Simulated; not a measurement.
## Ligand exchange: BBr3 + CClF3 → BBr2Cl + CBrF3

Species: BBr3 (boron tribromide) `BrB(Br)Br`, singlet; CClF3 `FC(F)(F)Cl`, singlet; BBr2Cl (dibromo(chloro)borane) `ClB(Br)Br`, singlet; CBrF3 (bromofluoroform) `FC(F)(F)Br`, singlet. The partners trade Br for Cl: B–Br and C–Cl bonds give way to B–Cl and C–Br.

Shapes, held fixed at every level: PBE0-D4/def2-TZVP. Programs: an electronic-structure code. The zero-point and thermal change to 298 K, harmonic and unscaled (PBE0-D4/def2-TZVP), is -0.1 kJ/mol.

**The experiment to reproduce.** Tabulated heats of formation (Active Thermochemical Tables, NIST-JANAF tables): BBr3 -204.2 (JANAF); CClF3 -710.3 (ATcT); BBr2Cl -272.0 (JANAF); CBrF3 -652.2 (ATcT) kJ/mol, which give ΔH(298 K) = -9.7 kJ/mol.

```tsv
level	kind	ΔH (kJ/mol)	computed − measured
SPW92/def2-TZVPP	LDA	-7.1	+2.6
PBE-D4/def2-TZVPP	GGA	-8.8	+0.9
r2SCAN-D4/def2-TZVPP	meta-GGA	-8.2	+1.5
BHLYP-D4/def2-TZVPP	global hybrid	-6.6	+3.0
PBE0-D4/def2-TZVPP	global hybrid	-6.2	+3.5
wB97M-V/def2-TZVPP	range-separated hybrid	-7.7	+2.0
B2PLYP/def2-TZVPP	double hybrid	-7.9	+1.8
CCSD(T)/def2-TZVPP	coupled cluster or CI	-5.3	+4.3
```

Nearest: PBE-D4/def2-TZVPP (+0.9); farthest: CCSD(T)/def2-TZVPP (+4.3). 8 of 8 levels lie within 10 kJ/mol. The tabulated values of BBr3, BBr2Cl are in doubt (older tables, estimates, or at odds with other calculations) and kept here. Relativity is left out for Br. Outer-core shells of Br are correlated in most correlated rows, in sets that cover them unevenly.

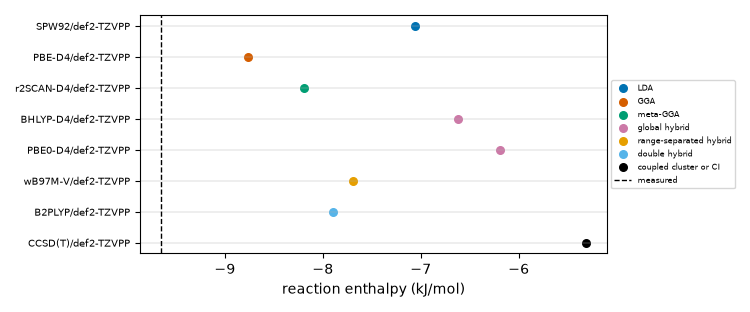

The values of the table, level by level.

Run times: 36 timed runs behind this (inputs of 4 to 5 atoms) took 0.6 to 54 s of wall time each (median 2.8 s), on 2 to 4 threads of Arm Neoverse V1 or Arm Neoverse V2 (where recorded). For example: PBE-D4/def2-TZVPP single point (4 runs), 1.1 to 1.8 s each; PBE0-D4/def2-TZVP vibrational analysis (4 runs), 16 to 54 s each. The times give a sense of scale, and aren't a controlled comparison. Some hosts were shared, so the times are rough. The program was a development build.
